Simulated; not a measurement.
**Preparing LaVO4 (I4_1/amd) as a host crystal**

Aim: the runs on the perfect crystal LaVO4 (I4_1/amd) that a defect calculation needs first.

Calculated with an electronic-structure code; plane-wave PAW DFT, PBEsol; single point of the host's primitive cell on a dense mesh, in the first sound run; inputs show where later runs differ.

**1. The structure**

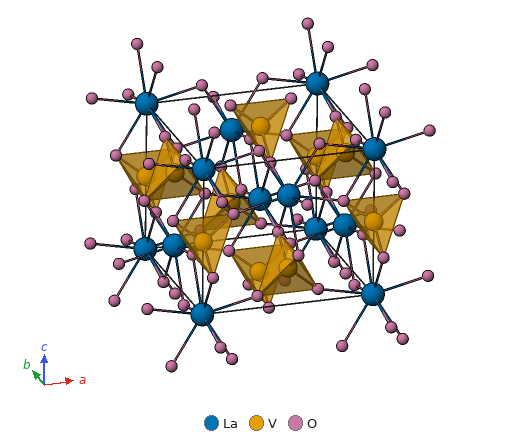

The cell as given, slightly off an axis (lanthanum blue, vanadium orange, oxygen pink). This picture shows the conventional cell, with its axes. Some periodic images of atoms are drawn too.

**2. Primitive cell on a dense mesh**

A dense mesh gives the host's converged energy, against which the supercell's sampling is tested.

Contents of dense/input.yaml:

```yaml
crystal:
  lattice:
    - [-3.716000624, 3.716000624, 3.2439154213]
    - [3.716000624, -3.716000624, 3.2439154213]
    - [3.716000624, 3.716000624, -3.2439154213]
  atoms:
    - { symbol: La, position: [0.0, 0.0, 0.0] }
    - { symbol: La, position: [0.75, 0.25, 0.5] }
    - { symbol: V, position: [0.25, 0.75, 0.5] }
    - { symbol: V, position: [0.5, 0.5, 0.0] }
    - { symbol: O, position: [0.5094980623, 0.3320100053, 0.177488057] }
    - { symbol: O, position: [0.0820100053, 0.4045219483, 0.322511943] }
    - { symbol: O, position: [0.0820100053, 0.7594980623, 0.677488057] }
    - { symbol: O, position: [0.1545219483, 0.3320100053, 0.822511943] }
    - { symbol: O, position: [0.6679899947, 0.8454780517, 0.177488057] }
    - { symbol: O, position: [0.2405019377, 0.9179899947, 0.322511943] }
    - { symbol: O, position: [0.5954780517, 0.9179899947, 0.677488057] }
    - { symbol: O, position: [0.6679899947, 0.4905019377, 0.822511943] }
basis:
  ecutwfc: 420
  xc_grid: 2
hamiltonian:
  xc: pbesol
kpoints:
  mp_grid: { grid: [6, 6, 6] }
scf:
  occupations: { method: fermi_dirac, width: 0.01 }
  max_iter: 80
```

Started as:

```sh
$ dft run input.yaml --threads 4 --pin off --max-ram 7536MiB --backend cpu --events-out ev --progress --plain --runs-dir out
```

Numbers of over 12 decimals in the logs are rounded to 6 here.

The log of the run:

```text
Engine: dft, x86_64-unknown-linux-gnu
Pseudopotentials: kind: paw
Pseudopotential: La, paw, valence charge 11, recommended cutoff 420 eV (normal), La.paw
Pseudopotential: V, paw, valence charge 13, recommended cutoff 420 eV (normal), V.paw
Pseudopotential: O, paw, valence charge 6, recommended cutoff 420 eV (normal), O.paw
Functional definition: PBEsol
  exchange = pbesol_x
  correlation = pbesol_c
Crystal: 12 atoms, lattice volume = 179.177 Å³
Basis set: ecut = 420 eV, 3539 PW (Γ), exchange–correlation on 90×90×90 points (8 copies of the dense FFT grid, shifted against one another)
Bands: 60, of which v1, the nominal top of the filled ones, is band 48 counted from 1 (47 counted from 0)
Symmetry: 16 space group operations
Space group: I41/amd (ITA 141), of the structure as read, at distance tolerance 5.6e-5 Å
k-points: 30 of 216
Non-local potential: La, projectors of the file, l = 0: 3, l = 1: 2, l = 2: 2, l = 3: 3
Non-local potential: V, projectors of the file, l = 0: 3, l = 1: 2, l = 2: 3, l = 3: 1
Non-local potential: O, projectors of the file, l = 0: 2, l = 1: 2, l = 2: 1
PAW form: soft (Blöchl's): semilocal exchange-correlation on the pseudo side does not see the compensation charge
PAW frozen core: La, regenerated for the run's functional, and the local potential with it (the file was generated under x = pbe(κ = 0.804, μ = 0.219515), c = pbe(β = 0.066725))
PAW frozen core: V, regenerated for the run's functional, and the local potential with it (the file was generated under x = pbe(κ = 0.804, μ = 0.219515), c = pbe(β = 0.066725))
PAW frozen core: O, regenerated for the run's functional, and the local potential with it (the file was generated under x = pbe(κ = 0.804, μ = 0.219515), c = pbe(β = 0.066725))
PAW one-centre angular grid: La, 590 points (default); XC on 64 Gauss nodes
PAW one-centre angular grid: V, 590 points (default); XC on 64 Gauss nodes
PAW one-centre angular grid: O, 110 points (default); XC on 64 Gauss nodes
Initial density: superposition of atomic densities (neutral atoms: chi_scale 0, normalization atom), corrected by the library's trained network
Initial wavefunctions: pseudopotential atomic-orbital guess
Functional: x = pbesol(κ = 0.804, μ = 0.123457), c = pbesol(β = 0.046)
SCF iter   1: F=—  HF=-22596.510019 eV  |F-HF|=—  |Δ(HF+E_count)|=         —  Δρ=1.62e-2  dr2=4.18e-1  ethr=1.77e-3  ⟨swp⟩=8.4  Hψ=7654  notcnv=0  defer=6
preconditioner: auto → Resta (q_TF=auto, 2.459 Å⁻¹)  ε∞=5.7  [insulator: Δε(μ)=2.876 eV  Ē_g=11.212 eV  σ=0.010 eV  W_gap=1.00  n_scr=46 (ndim 8)  ℏωp=24.2 eV  f_vac=0.097  D(μ)=0.00/eV (n_scr^D=0)  ε∞_Penn≈5.7]
SCF iter   2: F=—  HF=-22596.471379 eV  |F-HF|=—  |Δ(HF+E_count)|=   3.86e-2  Δρ=1.27e-2  dr2=3.09e-1  ethr=4.36e-4  ⟨swp⟩=2.9  Hψ=3527  notcnv=0  defer=224
SCF iter   3: F=—  HF=-22596.431352 eV  |F-HF|=—  |Δ(HF+E_count)|=   4.00e-2  Δρ=2.44e-3  dr2=1.07e-2  ethr=3.22e-4  ⟨swp⟩=3.0  Hψ=2518  notcnv=0  defer=104
automatic band count: iteration 3 solves 56 bands in place of 60: the levels show a gap, and the empty bands left out lie too high to hold charge; the band table lists the bands solved (type scf.n_extra_bands for more)
SCF iter   4: F=—  HF=-22596.430574 eV  |F-HF|=—  |Δ(HF+E_count)|=   7.79e-4  Δρ=8.83e-4  dr2=1.07e-3  ethr=1.11e-5  ⟨swp⟩=2.3  Hψ=2439  notcnv=0  defer=104
SCF iter   5: F=—  HF=-22596.430871 eV  |F-HF|=—  |Δ(HF+E_count)|=   2.97e-4  Δρ=1.27e-4  dr2=3.02e-5  ethr=1.11e-6  ⟨swp⟩=2.2  Hψ=2910  notcnv=0  defer=104
SCF iter   6: F=—  HF=-22596.431027 eV  |F-HF|=—  |Δ(HF+E_count)|=   1.56e-4  Δρ=3.41e-5  dr2=2.30e-6  ethr=3.14e-8  ⟨swp⟩=2.1  Hψ=2453  notcnv=0  defer=104
SCF iter   7: F=-22596.431028 eV  HF=-22596.431028 eV  |F-HF|=7.17e-8  |Δ(HF+E_count)|=   1.31e-6  Δρ=7.61e-6  dr2=1.48e-7  ethr=1.87e-10  ⟨swp⟩=2.0  Hψ=5366  notcnv=0
SCF 1 converged in 7 iterations: F = -22596.431028 eV  dr2 = 1.48e-7
  greatest PAW one-centre occupation: 1.000 electrons in one spin orbital (limit 2), on the V atom at site 3 (counted from 0), in its partial waves of l = 0
SCF converged after 7 iterations
Free energy (F): -22596.431028 eV
Harris-Foulkes:  -22596.431028 eV  (|F-HF|=7.17e-8)
Internal energy: -22596.431028 eV  (E = F + TS)
E sigma→0 (E₀):  -22596.431028 eV
Fermi energy:    7.462544 eV
--- Per-component energies (eV) ---
  E_band       = -746.101900
  E_kinetic    = 2452.484658
  E_local      = -7315.299593  (includes V_loc(G=0)·N_el)
  E_nonlocal   = 483.132886
  E_hartree    = 2903.373486
  E_xc         = -1117.763180
  E_vxc        = -1370.736955  (∫ρ·V_xc dr)
  E_paw        = -14043.790099  (= ΣΔE_a)
  E_vpaw       = -802.471567  (= ΣTr[D̂ρ^β])
  E_aug_tail   = 0.020213  (compensation charges beyond the density's cutoff)
  E_ewald      = -5959.510079
  E_core_change = 0.920680  (= ΣΔE_core)
  E_smearing   = -0.000000  (= −TS)
  E_closure    = -0.000000  (closes the sum)
  Σ components = -22596.431028   (vs F -22596.431028, Δ=0.00e0)
```

It took 3.5 s on 4 threads of Intel Xeon Platinum 8488C (Sapphire Rapids), shared host; peak memory 0.81 GiB.

**3. Self-consistent run**

This step: plane-wave PAW DFT, PBEsol; single point of the defect-free supercell, a test of its k-points.

System of this step: LaVO4 (I4_1/amd). It takes space group I4_1/amd (No. 141, tetragonal). Conventional cell: a = 7.432 Å, b = 7.432 Å, c = 6.488 Å, α = 90.00°, β = 90.00°, γ = 90.00°. Nearest to La lie 8 O at 2.46 to 2.53 Å. Nearest to V lie 4 O at 1.71 Å. Nearest to O lie 1 V at 1.71 Å and 2 La at 2.46 to 2.53 Å. Farther neighbours and most contacts between anions are not listed.

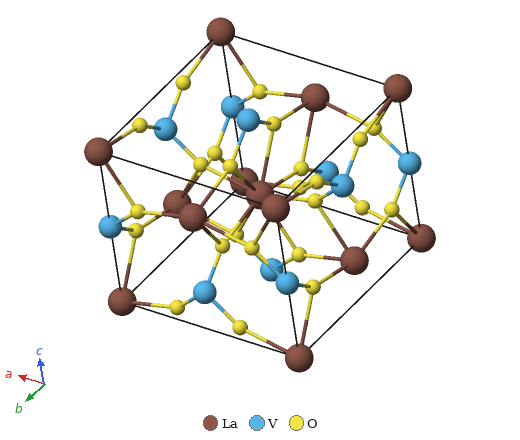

The cell of this step (lanthanum brown, vanadium blue, oxygen yellow). Some periodic images of atoms are drawn too.

Contents of pristine.sampling/input.yaml:

```yaml
crystal:
  lattice:
    - [7.4320012481, 0.0, 0.0]
    - [0.0, 7.4320012481, 0.0]
    - [0.0, 0.0, 6.4878308426]
  atoms:
    - { symbol: La, position: [0.0, 0.0, 0.0] }
    - { symbol: La, position: [0.5, 0.5, 0.5] }
    - { symbol: La, position: [0.0, 0.5, 0.25] }
    - { symbol: La, position: [0.5, 0.0, 0.75] }
    - { symbol: V, position: [0.0, 0.5, 0.75] }
    - { symbol: V, position: [0.5, 0.0, 0.25] }
    - { symbol: V, position: [0.0, 0.0, 0.5] }
    - { symbol: V, position: [0.5, 0.5, 0.0] }
    - { symbol: O, position: [0.0, 0.177488057, 0.3320100053] }
    - { symbol: O, position: [0.5, 0.677488057, 0.8320100053] }
    - { symbol: O, position: [0.322511943, 0.0, 0.0820100053] }
    - { symbol: O, position: [0.822511943, 0.5, 0.5820100053] }
    - { symbol: O, position: [0.177488057, 0.5, 0.5820100053] }
    - { symbol: O, position: [0.677488057, 0.0, 0.0820100053] }
    - { symbol: O, position: [0.0, 0.822511943, 0.3320100053] }
    - { symbol: O, position: [0.5, 0.322511943, 0.8320100053] }
    - { symbol: O, position: [0.177488057, 0.0, 0.6679899947] }
    - { symbol: O, position: [0.677488057, 0.5, 0.1679899947] }
    - { symbol: O, position: [0.0, 0.322511943, 0.9179899947] }
    - { symbol: O, position: [0.5, 0.822511943, 0.4179899947] }
    - { symbol: O, position: [0.0, 0.677488057, 0.9179899947] }
    - { symbol: O, position: [0.5, 0.177488057, 0.4179899947] }
    - { symbol: O, position: [0.322511943, 0.5, 0.1679899947] }
    - { symbol: O, position: [0.822511943, 0.0, 0.6679899947] }
basis:
  ecutwfc: 420
  xc_grid: 2
hamiltonian:
  xc: pbesol
kpoints:
  mp_grid: { grid: [1, 1, 1] }
scf:
  occupations: { method: fermi_dirac, width: 0.01 }
  max_iter: 80
```

The log of the run:

```text
[...]
Crystal: 24 atoms, lattice volume = 358.353 Å³
Basis set: ecut = 420 eV, 6989 PW (Γ), exchange–correlation on 100×100×90 points (8 copies of the dense FFT grid, shifted against one another)
Bands: 120, of which v1, the nominal top of the filled ones, is band 96 counted from 1 (95 counted from 0)
Symmetry: 32 space group operations
[...]
k-points: 1
[...]
SCF iter   1: F=—  HF=-45192.503576 eV  |F-HF|=—  |Δ(HF+E_count)|=         —  Δρ=1.54e-2  dr2=7.47e-1  ethr=1.77e-3  ⟨swp⟩=5.0  Hψ=444  notcnv=0  defer=7
[...]
SCF iter   7: F=-45192.371182 eV  HF=-45192.371182 eV  |F-HF|=2.61e-7  |Δ(HF+E_count)|=   1.14e-6  Δρ=7.33e-6  dr2=1.55e-7  ethr=1.87e-10  ⟨swp⟩=2.0  Hψ=343  notcnv=0
SCF 1 converged in 7 iterations: F = -45192.371182 eV  dr2 = 1.55e-7
[...]
SCF converged after 7 iterations
Free energy (F): -45192.371182 eV
[...]
Internal energy: -45192.371182 eV  (E = F + TS)
E sigma→0 (E₀):  -45192.371182 eV
Fermi energy:    7.466290 eV
[...]
```

The job ended after 0.83 s (4 threads; peak memory 0.54 GiB).

Numbers from this step:

```yaml
energy_over_dense_mesh: 0.02045 eV/atom
```

**4. Defect free supercell relaxed from its symmetric sites**

This cell, the one that will hold the defects, is built from the relaxed host. Its coarser k-points can move the atoms a little, so it is relaxed from the symmetric sites, as the reference for the test of stability.

This step: plane-wave PAW DFT, PBEsol; relaxation of the defect-free supercell from its symmetric sites.

pristine.symmetric/input.yaml, as its differences from pristine.sampling/input.yaml of step 3:

```diff
@@ -40 +40,12 @@
   max_iter: 80
+output:
+  forces: true
+relax:
+  f_tol: 0.01
+  max_steps: 60
+  escape_saddle: false
+checkpoint:
+  write: "../pristine.symmetric.run"
+  compress: false
+  write_wavefunctions: false
+  write_every: 100000
```

The log of the run:

```text
[... repeated set-up lines and file paths are left out, and long positions are rounded to six places ...]
[...]
Crystal: 24 atoms, lattice volume = 358.353 Å³
Basis set: ecut = 420 eV, 6989 PW (Γ), exchange–correlation on 100×100×90 points (8 copies of the dense FFT grid, shifted against one another)
Bands: 120, of which v1, the nominal top of the filled ones, is band 96 counted from 1 (95 counted from 0)
Symmetry: 32 space group operations
[...]
k-points: 1
[...]
SCF iter   1: F=—  HF=-45192.503576 eV  |F-HF|=—  |Δ(HF+E_count)|=         —  Δρ=1.54e-2  dr2=7.47e-1  ethr=1.77e-3  ⟨swp⟩=5.0  Hψ=444  notcnv=0  defer=7
[...]
SCF iter   6: F=-45192.371181 eV  HF=-45192.371180 eV  |F-HF|=7.94e-7  |Δ(HF+E_count)|=   3.94e-5  Δρ=3.14e-5  dr2=2.27e-6  ethr=1.30e-9  ⟨swp⟩=3.0  Hψ=461  notcnv=0
SCF 1 converged in 6 iterations: F = -45192.371181 eV  dr2 = 2.27e-6
[...]
relax step   1: F+E_penalty+E_count = -45192.37118108 eV  Δ(F+E_penalty+E_count) = +0.000e0 eV  max|allowed force component| = 2.472e-1 eV/Å  Δτ_max = 0.0000 Å  (6 SCF iters, dr2 threshold 2.50e-6 eV, accepted)
[... the SCF cycles and remarks between the steps are left out from here to the last step ...]
relax step   2: F+E_penalty+E_count = -45192.42967814 eV  Δ(F+E_penalty+E_count) = -5.850e-2 eV  max|allowed force component| = 6.866e-2 eV/Å  Δτ_max = 0.0221 Å  (6 SCF iters, dr2 threshold 3.82e-6 eV, accepted)
relax step   3: F+E_penalty+E_count = -45192.43400276 eV  Δ(F+E_penalty+E_count) = -4.325e-3 eV  max|allowed force component| = 4.361e-4 eV/Å  Δτ_max = 0.0078 Å  (6 SCF iters, dr2 threshold 2.95e-7 eV, accepted)
iter 1 solved again at ethr=6.21e-11 eV; its pass at ethr=3.10e-3 eV (dr2=1.19e-7 eV) is discarded
[...]
SCF iter   3: F=-45192.434003 eV  HF=-45192.434003 eV  |F-HF|=1.97e-8  |Δ(HF+E_count)|=   5.18e-8  Δρ=3.40e-6  dr2=4.35e-8  ethr=3.08e-11  ⟨swp⟩=2.0  Hψ=348  notcnv=0
SCF 4 converged in 3 iterations: F = -45192.434003 eV  dr2 = 4.35e-8
relax step   4: F+E_penalty+E_count = -45192.43400277 eV  Δ(F+E_penalty+E_count) = -4.409e-9 eV  max|allowed force component| = 4.647e-4 eV/Å  Δτ_max = 0.0000 Å  (3 SCF iters, accepted)
SCF converged after 3 iterations
Free energy (F): -45192.434003 eV
[...]
Internal energy: -45192.434003 eV  (E = F + TS)
E sigma→0 (E₀):  -45192.434003 eV
Fermi energy:    7.497003 eV
[...]
--- Forces (eV/Å), atoms counted from 1 ---
  atom   1  La     0.00000000    -0.00000000    -0.00000000
  atom   2  La     0.00000000    -0.00000000    -0.00000000
  atom   3  La     0.00000000    -0.00000000    -0.00000000
  atom   4  La     0.00000000    -0.00000000    -0.00000000
  atom   5  V     -0.00000000    -0.00000000     0.00000000
  atom   6  V     -0.00000000     0.00000000     0.00000000
  atom   7  V     -0.00000000     0.00000000    -0.00000000
  atom   8  V     -0.00000000    -0.00000000    -0.00000000
  atom   9  O      0.00000000     0.00046466    -0.00004987
  atom  10  O     -0.00000000     0.00046466    -0.00004987
  atom  11  O     -0.00046466    -0.00000000    -0.00004987
  atom  12  O     -0.00046466     0.00000000    -0.00004987
  atom  13  O      0.00046466     0.00000000    -0.00004987
  atom  14  O      0.00046466     0.00000000    -0.00004987
  atom  15  O      0.00000000    -0.00046466    -0.00004987
  atom  16  O      0.00000000    -0.00046466    -0.00004987
  atom  17  O      0.00046466    -0.00000000     0.00004987
  atom  18  O      0.00046466    -0.00000000     0.00004987
  atom  19  O      0.00000000    -0.00046466     0.00004987
  atom  20  O      0.00000000    -0.00046466     0.00004987
  atom  21  O     -0.00000000     0.00046466     0.00004987
  atom  22  O      0.00000000     0.00046466     0.00004987
  atom  23  O     -0.00046466    -0.00000000     0.00004987
  atom  24  O     -0.00046466     0.00000000     0.00004987
  max |Σ_I F_I| component: 1.63e-19 eV/Å
--- Relaxed structure (4 steps of the walk, 4 accepted, 0 SCFs on fresh bases) ---
  F+E_penalty+E_count = -45192.43400277 eV   max|allowed force component| = 4.647e-4 eV/Å
  atoms:
    - { symbol: La, position: [0, 0, 0] }
    - { symbol: La, position: [0.5, 0.5, 0.500000] }
    - { symbol: La, position: [0, 0.5, 0.250000] }
    - { symbol: La, position: [0.5, 0, 0.750000] }
    - { symbol: V, position: [0, 0.5, 0.750000] }
    - { symbol: V, position: [0.5, 0, 0.250000] }
    - { symbol: V, position: [0, 0, 0.500000] }
    - { symbol: V, position: [0.5, 0.5, 0] }
    - { symbol: O, position: [0, 0.179806, 0.335788] }
    - { symbol: O, position: [0.5, 0.679806, 0.835788] }
    - { symbol: O, position: [0.320194, 0, 0.085788] }
    - { symbol: O, position: [0.820194, 0.5, 0.585788] }
    - { symbol: O, position: [0.179806, 0.5, 0.585788] }
    - { symbol: O, position: [0.679806, 0, 0.085788] }
    - { symbol: O, position: [0, 0.820194, 0.335788] }
    - { symbol: O, position: [0.5, 0.320194, 0.835788] }
    - { symbol: O, position: [0.179806, 0, 0.664212] }
    - { symbol: O, position: [0.679806, 0.5, 0.164212] }
    - { symbol: O, position: [0, 0.320194, 0.914212] }
    - { symbol: O, position: [0.5, 0.820194, 0.414212] }
    - { symbol: O, position: [0, 0.679806, 0.914212] }
    - { symbol: O, position: [0.5, 0.179806, 0.414212] }
    - { symbol: O, position: [0.320194, 0.5, 0.164212] }
    - { symbol: O, position: [0.820194, 0, 0.664212] }
```

Elapsed: 2.6 s, on 4 threads; peak memory 0.56 GiB; 8.2 s of CPU time.

The steps of the relaxation:

| step | energy less that of the first step (eV) | largest force component (eV/Å) |
| --- | --- | --- |
| 1 | 0.0000 | 0.2472 |
| 2 | -0.0585 | 0.0687 |
| 3 | -0.0628 | 0.0004 |
| 4 | -0.0628 | 0.0005 |

Forces are held to the 32 operations that the run works with; a distortion that breaks them can't arise in this run.

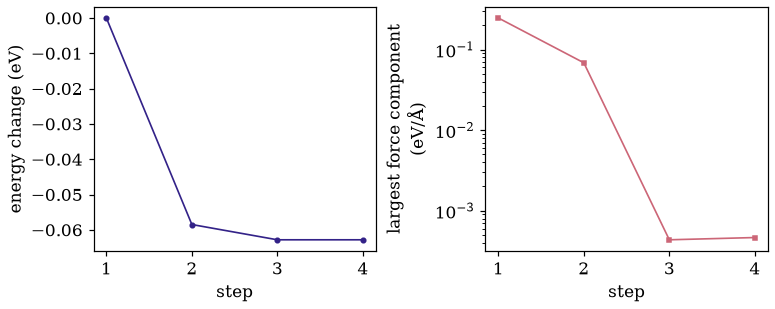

Energy and largest force along the relaxation.

The atoms that moved most (Å):

| atom | dx | dy | dz | length |
| --- | --- | --- | --- | --- |
| O22 | 0.000 | 0.017 | -0.025 | 0.030 |
| O20 | 0.000 | -0.017 | -0.025 | 0.030 |
| O17 | 0.017 | 0.000 | -0.025 | 0.030 |
| O19 | 0.000 | -0.017 | -0.025 | 0.030 |
| O21 | 0.000 | 0.017 | -0.025 | 0.030 |
| O24 | -0.017 | 0.000 | -0.025 | 0.030 |
| O11 | -0.017 | 0.000 | 0.025 | 0.030 |
| O23 | -0.017 | 0.000 | -0.025 | 0.030 |

Final coordinates:

```
La V O
1.0
     7.43200    0.00000    0.00000
     0.00000    7.43200    0.00000
     0.00000    0.00000    6.48783
La V O
4 4 16
Direct
  0.00000 0.00000 0.00000
  0.50000 0.50000 0.50000
  0.00000 0.50000 0.25000
  0.50000 0.00000 0.75000
  0.00000 0.50000 0.75000
  0.50000 0.00000 0.25000
  0.00000 0.00000 0.50000
  0.50000 0.50000 0.00000
  0.00000 0.17981 0.33579
  0.50000 0.67981 0.83579
  0.32019 0.00000 0.08579
  0.82019 0.50000 0.58579
  0.17981 0.50000 0.58579
  0.67981 0.00000 0.08579
  0.00000 0.82019 0.33579
  0.50000 0.32019 0.83579
  0.17981 0.00000 0.66421
  0.67981 0.50000 0.16421
  0.00000 0.32019 0.91421
  0.50000 0.82019 0.41421
  0.00000 0.67981 0.91421
  0.50000 0.17981 0.41421
  0.32019 0.50000 0.16421
  0.82019 0.00000 0.66421
```

The relaxation ends 2.6 meV an atom lower, with a largest force component of 4.7e-4 eV/Å.

(Continued in part 2 of 2.)

[Logs are printed without paths, hosts, clocks, repeated set-up lines and the standing remarks that a program may print on its own settings, such as how far it seeks lower states.]

[Hosts, paths, dates, database ids (printed as entryN), source tags and the programs' standing remarks are cut or masked in the printed files.]

[Runs of the host that timed out are not shown.]

[For some hosts the program warned that the k-mesh of the response run may be too coarse for force constants and the static dielectric constant; such warnings are not always shown.]
